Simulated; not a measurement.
# How Ga₂CdSe₄ refracts light

Ga₂CdSe₄ (space group I4̄, No. 82), with a = 5.743 Å and c = 10.730 Å. The response was computed with r²SCAN, for independent particles, on a mesh of 8 × 8 × 8 k-points with the bands interpolated in between, with Gaussian lines of 0.17 eV full width. The curves follow from the dielectric function for the field across the optic axis.

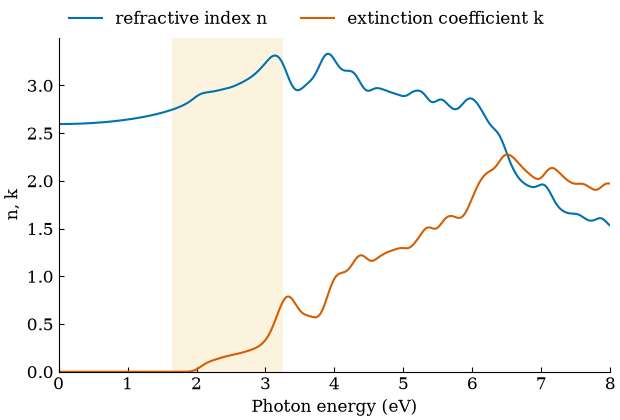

Far below the gap n is 2.60, and at 1 eV it has grown to 2.64. The smallest vertical gap is 1.92 eV. Visible light is shaded.

Excitons are missing, so measured absorption is stronger near its onset. Local fields are left out too. Since r²SCAN tends to underestimate gaps, a measured spectrum probably starts at higher energy, and what the run absorbs below the true gap is an error of the functional.

The run (SCF, optical response and bands, r2SCAN, CdGa2Se4, 7 atoms, k-mesh 6×6×6, cutoff 500 eV, dense mesh 8×8×8) took 4.3 min on 4 threads of Intel Xeon Platinum 8488C (Sapphire Rapids), shared host.
